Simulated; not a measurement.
# LiC− (triplet): wave-function methods side by side at distance C1–Li2 = 3.153 Å, 6-31++G**

Aim: climb from Hartree-Fock through coupled cluster and multireference methods for LiC− (triplet) at one geometry and basis, and see what each rung misses.

The runs use an electronic-structure code, Gaussian basis; 6-31++G**, core rule «outside noble gas», up to 2 orbitals frozen.

To be run: UHF; CCSD(T) on ROHF; CCSD(T) on UHF; BCCD(T) on ROHF; CISD as a restricted active space (open shells left free, so some higher excitations enter); CCSDT(Q) on ROHF; CCSDT(Q) on UHF; CASSCF and MRCISD+Q, 4 electrons in 4 orbitals; CASSCF and NEVPT2, 4 electrons in 4 orbitals; Full CI.

48 further runs of the same task are left out: 34 for a known fault of the program, 12 that didn't finish, 2 set aside as unsound or not needed. Runs told in other sessions of the task aren't counted.

## (1) The system

The geometry derives from a PBE0/def2-TZVPD stationary point (not a proven minimum). One bond is set to the value named and the two fragments are kept rigid.

2 atoms, charge -1, spin multiplicity 3.

Atoms are counted from 1 here; the program's logs count them from 0.

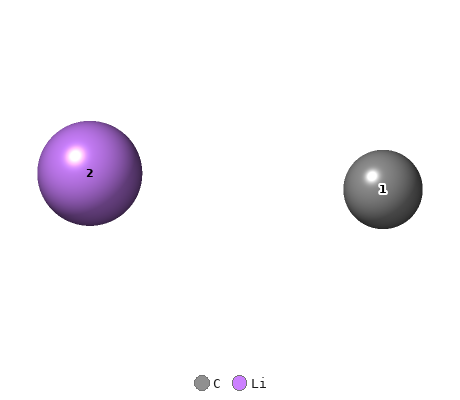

The structure; carbon grey, lithium purple; atoms are numbered from 1 in the order of the file.

In the tables R marks a restricted open-shell determinant and U an unrestricted one; 'pair' is the active space of 4 electrons in 4 orbitals; energies count from the table's Hartree-Fock row.

## (2) UHF

Input file in.yaml:

```yaml
crystal:
  periodic: [false, false, false]
  atoms:
    - {symbol: C, position_ang: [0.000000, 0.000000, 0.000000]}
    - {symbol: Li, position_ang: [0.000000, 0.000000, 3.153000]}
basis:
  gaussian: {orbitals: "6-31++G**"}
total_charge: -1
magnetization: {spin_polarized: true, initial_magnetization: 2}
hamiltonian: {xc: hf}
output: {orbitals: {seedname: orbitals}}
```

Run with:

```sh
dft run in.yaml --threads 1 --pin off --events-out ev --progress --plain --max-ram 2393MiB
```

The log of the run:

```text
Functional definition: HF
  name "HF"
  cite "Fock, Z. Phys. 61, 126 (1930) doi:10.1007/BF01340294"
  parent pbe
  exchange = exact_x
  correlation = 0
383 factors; their error is unknown
mean field evaluation 1: about -1209.2904 eV, gradient 2.9e1 eV
mean field evaluation 2: about -1203.6752 eV, gradient 4.9e1 eV
mean field evaluation 4: about -1223.4538 eV, gradient 8.8e0 eV
mean field evaluation 8: about -1225.2079 eV, gradient 4.2e0 eV
mean field evaluation 16: about -1227.5772 eV, gradient 3.5e-1 eV
mean field evaluation 32: about -1229.0310 eV, gradient 2.5e-1 eV
mean field evaluation 64: about -1227.4875 eV, gradient 1.2e-1 eV
mean field evaluation 96: about -1223.6890 eV, gradient 1.2e1 eV
mean field evaluation 128: about -1221.4966 eV, gradient 1.8e1 eV
mean field evaluation 160: about -1225.0173 eV, gradient 6.6e0 eV
mean field -1229.04778881 eV, -45.1666731602 hartree, gradient 3.7e-5 eV, S^2 2.982115; 5 other end points of the search recorded, 0 dependent functions left out
reference -1229.04778881 eV, -45.1666731602 hartree; 6, 4 occupied and 32, 34 virtual orbitals, 383 factors
Total energy: -1229.04778881 eV, -45.1666731602 hartree
```

Run time: 0.54 s. Hardware: 1 thread of Arm Neoverse V1, shared host.

From the report: ⟨S²⟩ of the determinant 2.982 (pure triplet: 2.00). The determinant of HF (⟨S²⟩ 2.98) is far from a pure spin state, so its energy mixes those of several spin states; that is harmless only where they are near-degenerate.

## (3) CCSD(T) on ROHF

Changes to in.yaml since step 2:

```diff
@@ -8,4 +8,3 @@
 total_charge: -1
-magnetization: {spin_polarized: true, initial_magnetization: 2}
-hamiltonian: {xc: hf}
-output: {orbitals: {seedname: orbitals}}
+magnetization: {spin_polarized: false, initial_magnetization: 2}
+correlation: {method: ccsd_t, electrons: outside_noble_gas}
```

Same command.

The log of the run, shortened:

```text
Functional definition: HF
  name "HF"
  cite "Fock, Z. Phys. 61, 126 (1930) doi:10.1007/BF01340294"
  parent pbe
[...]
350 factors; integrals over basis functions are off by at most 5.8e-4 eV
[...]
mean field -1227.52188884 eV, -45.1105973706 hartree, gradient 2.5e-6 eV, S^2 2.000000; 20 other end points of the search recorded, 0 dependent functions left out
[...]
determinant -1227.52188884 eV, -45.1105973706 hartree, with singles and doubles -1231.10261610 eV, -45.2421866704 hartree
determinant -1227.15937628 eV, -45.0972752798 hartree, with singles and doubles -1230.20670634 eV, -45.2092625939 hartree
determinant -1226.98630033 eV, -45.0909148558 hartree, with singles and doubles -1230.17389821 eV, -45.2080569173 hartree
determinant -1226.58248964 eV, -45.0760750867 hartree, with singles and doubles -1229.66841150 eV, -45.1894806235 hartree
[...]
determinant -1226.29356758 eV, -45.0654573969 hartree, with singles and doubles -1230.99542112 eV, -45.2382473274 hartree
determinant -1226.29356758 eV, -45.0654573969 hartree, with singles and doubles -1231.44091747 eV, -45.2546190165 hartree
determinant -1227.52188884 eV, -45.1105973706 hartree, with singles and doubles -1231.44679628 eV, -45.2548350587 hartree
unrestricted determinant -1229.04784098 eV, -45.1666750774 hartree, S^2 2.9821
2 core orbitals not correlated: weight in the atoms' cores, before any rotation towards them, 1.000 or more for the frozen orbitals, at most 0.000 for the correlated occupied ones
reference -1227.52188884 eV, -45.1105973706 hartree; 4, 2 occupied and 32, 34 virtual orbitals, 350 factors
second order -2.30811770 eV of doubles, -0.09231525 eV of singles
cycle   1  -3.92490769 eV  change   -2.5e-7 eV  update   3.4e-6
perturbative correction -0.09704275 eV, -0.0035662552 hartree
Total energy: -1231.54383928 eV, -45.2584013230 hartree
```

Run time: 4.8 s. Hardware: 1 thread of Arm Neoverse V1, shared host.

From the report: correlation -4.0220 eV; T1 0.351; largest double amplitude 0.12.

## (4) CCSD(T) on UHF

Changes to in.yaml since step 3:

```diff
@@ -8,3 +8,3 @@
 total_charge: -1
-magnetization: {spin_polarized: false, initial_magnetization: 2}
+magnetization: {spin_polarized: true, initial_magnetization: 2}
 correlation: {method: ccsd_t, electrons: outside_noble_gas}
```

Same command.

The log of the run, shortened:

```text
Functional definition: HF
  name "HF"
  cite "Fock, Z. Phys. 61, 126 (1930) doi:10.1007/BF01340294"
  parent pbe
[...]
350 factors; integrals over basis functions are off by at most 5.8e-4 eV
[...]
mean field -1229.04784098 eV, -45.1666750774 hartree, gradient 1.9e-6 eV, S^2 2.982115; 16 other end points of the search recorded, 0 dependent functions left out
determinant -1229.04784098 eV, -45.1666750774 hartree, with singles and doubles -1231.46168313 eV, -45.2553821404 hartree
determinant -1228.10747231 eV, -45.1321171663 hartree, with singles and doubles -1230.75036909 eV, -45.2292418315 hartree
determinant -1227.94478121 eV, -45.1261383785 hartree, with singles and doubles -1230.56500807 eV, -45.2224299396 hartree
determinant -1227.59351151 eV, -45.1132294553 hartree, with singles and doubles -1230.08214608 eV, -45.2046850889 hartree
[...]
determinant -1227.53686282 eV, -45.1111476542 hartree, with singles and doubles -1230.01719166 eV, -45.2022980580 hartree
determinant -1227.48790853 eV, -45.1093486174 hartree, with singles and doubles -1230.25112417 eV, -45.2108949193 hartree
determinant -1227.28192519 eV, -45.1017788690 hartree, with singles and doubles -1230.15641038 eV, -45.2074142514 hartree
determinant -1227.62661485 eV, -45.1144459804 hartree, with singles and doubles -1230.88771890 eV, -45.2342893438 hartree
2 core orbitals not correlated: weight in the atoms' cores, before any rotation towards them, 1.000 or more for the frozen orbitals, at most 0.000 for the correlated occupied ones
reference -1229.04784098 eV, -45.1666750774 hartree; 4, 2 occupied and 32, 34 virtual orbitals, 350 factors
second order -1.99565753 eV of doubles, -0.00000000 eV of singles
cycle   1  -2.44513779 eV  change   -7.4e-4 eV  update   2.4e-3
[...]
cycle  15  -2.44721357 eV  change    3.5e-6 eV  update   5.7e-6
perturbative correction -0.07869776 eV, -0.0028920895 hartree
Total energy: -1231.57375231 eV, -45.2595006067 hartree
```

It took 3.8 s on 1 thread of Arm Neoverse V1, shared host.

From the report: ⟨S²⟩ of the determinant 2.982 (pure triplet: 2.00); correlation -2.5259 eV; T1 0.031; largest double amplitude 0.04. The determinant of CCSD(T) (⟨S²⟩ 2.98) is far from a pure spin state, so its energy mixes those of several spin states; high orders of coupled cluster remove much of that, low ones don't.

## (5) BCCD(T) on ROHF

Changes to in.yaml since step 4:

```diff
@@ -8,3 +8,3 @@
 total_charge: -1
-magnetization: {spin_polarized: true, initial_magnetization: 2}
-correlation: {method: ccsd_t, electrons: outside_noble_gas}
+magnetization: {spin_polarized: false, initial_magnetization: 2}
+correlation: {method: bccd_t, electrons: outside_noble_gas}
```

Same command.

The log of the run, shortened:

```text
Functional definition: HF
  name "HF"
  cite "Fock, Z. Phys. 61, 126 (1930) doi:10.1007/BF01340294"
  parent pbe
[...]
350 factors; integrals over basis functions are off by at most 5.8e-4 eV
[...]
mean field -1227.52188884 eV, -45.1105973706 hartree, gradient 2.5e-6 eV, S^2 2.000000; 20 other end points of the search recorded, 0 dependent functions left out
[...]
determinant -1227.52188884 eV, -45.1105973706 hartree, with singles and doubles -1231.10261610 eV, -45.2421866704 hartree
determinant -1227.15937628 eV, -45.0972752798 hartree, with singles and doubles -1230.20670634 eV, -45.2092625939 hartree
determinant -1226.98630033 eV, -45.0909148558 hartree, with singles and doubles -1230.17389821 eV, -45.2080569173 hartree
determinant -1226.58248964 eV, -45.0760750867 hartree, with singles and doubles -1229.66841150 eV, -45.1894806235 hartree
[...]
determinant -1226.29356758 eV, -45.0654573969 hartree, with singles and doubles -1230.99542112 eV, -45.2382473274 hartree
determinant -1226.29356758 eV, -45.0654573969 hartree, with singles and doubles -1231.44091747 eV, -45.2546190165 hartree
determinant -1227.52188884 eV, -45.1105973706 hartree, with singles and doubles -1231.44679628 eV, -45.2548350587 hartree
unrestricted determinant -1229.04784098 eV, -45.1666750774 hartree, S^2 2.9821
2 core orbitals not correlated: weight in the atoms' cores, before any rotation towards them, 1.000 or more for the frozen orbitals, at most 0.000 for the correlated occupied ones
reference -1227.52188884 eV, -45.1105973706 hartree; 4, 2 occupied and 32, 34 virtual orbitals, 350 factors
second order -2.30811770 eV of doubles, -0.09231525 eV of singles
cycle   1  -3.78621970 eV  change    1.4e-1 eV  update   3.0e-1
[...]
cycle  24  -3.96386753 eV  change    6.0e-7 eV  update   5.5e-6
perturbative correction -0.08424840 eV, -0.0030960715 hartree
Total energy: -1231.57000476 eV, -45.2593628869 hartree
```

Wall time 4.8 s (1 thread of Arm Neoverse V1, shared host).

From the report: correlation -4.0481 eV; largest double amplitude 0.04.

## (6) CISD as a restricted active space (open shells left free, so some higher excitations enter)

Changes to in.yaml since step 5:

```diff
@@ -9,2 +9,2 @@
 magnetization: {spin_polarized: false, initial_magnetization: 2}
-correlation: {method: bccd_t, electrons: outside_noble_gas}
+correlation: {active_space: {ras: {orbitals: [2, 2, 32], electrons: 6, max_holes: 2, max_particles: 2}, fixed_orbitals: true}}
```

Launched as before.

The log of the run, shortened:

```text
Functional definition: HF
  name "HF"
  cite "Fock, Z. Phys. 61, 126 (1930) doi:10.1007/BF01340294"
  parent pbe
[...]
350 factors; integrals over basis functions are off by at most 5.8e-4 eV
[...]
mean field -1227.52188884 eV, -45.1105973706 hartree, gradient 2.5e-6 eV, S^2 2.000000; 13 other end points of the search recorded, 0 dependent functions left out
reference -1227.52188884 eV, -45.1105973706 hartree; 6, 4 occupied and 32, 34 virtual orbitals, 350 factors
state -1230.79797727 eV, -45.2309913998 hartree
Total energy: -1230.79797727 eV, -45.2309913998 hartree
```

Wall time 1.4 s (1 thread of Arm Neoverse V1, shared host).

From the report: 10,720 determinants.

[end of part 1 of 2]
